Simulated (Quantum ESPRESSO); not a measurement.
# Neighbours in Cr₂CdS₄, shell by shell

Cr₂CdS₄, cubic, space group Fd3̄m (No. 227); a = 10.269 Å. This is the relaxed structure, by PBEsol+U in Quantum ESPRESSO.

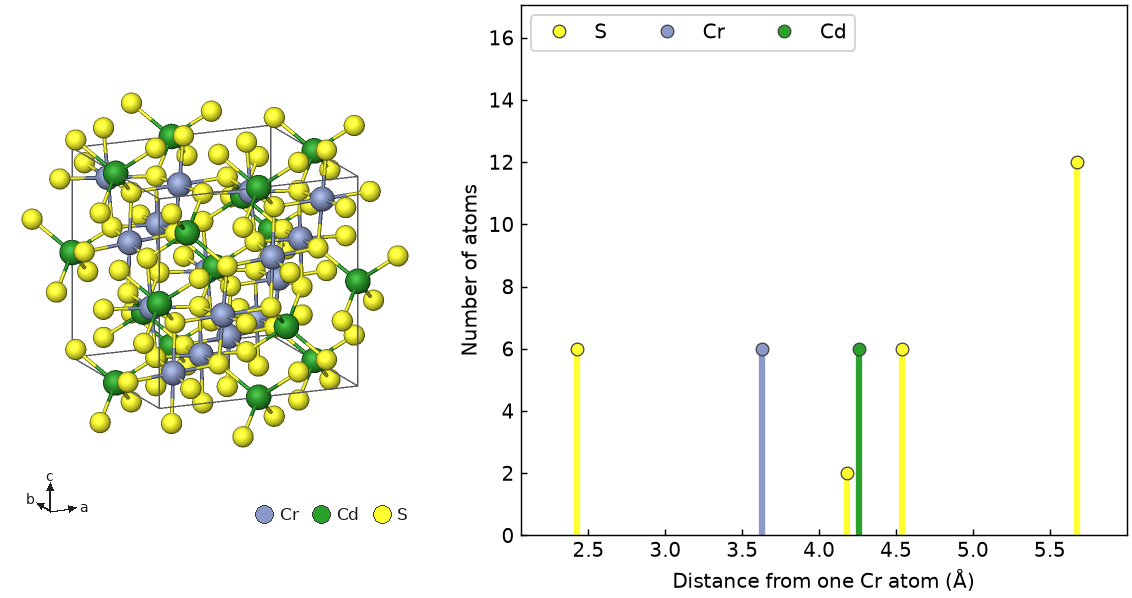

Counting outward from one Cr, the atoms come in shells: 6 S at 2.42 Å, 6 Cr at 3.63 Å, 2 S at 4.18 Å and 6 Cd at 4.26 Å. A pair distribution function has its peaks at these distances, each broadened by the atoms' motion. The nearest other Cr atoms lie 3.63 Å away, 1.50 times as far as the first shell.

| distance (Å) | element | atoms |
| --- | --- | --- |
| 2.424 | S | 6 |
| 3.631 | Cr | 6 |
| 4.182 | S | 2 |
| 4.257 | Cd | 6 |
| 4.542 | S | 6 |
| 5.678 | S | 12 |

The run (Quantum ESPRESSO's pw.x, cell relaxation, PBEsol+U, spin-polarised, Cr2CdS4, 14 atoms, k-mesh 4×4×4, cutoff 612.3 eV) took 11 min on 8 MPI ranks of Arm Neoverse V1, shared host.

[This study's Quantum ESPRESSO runs used version 7.5.]
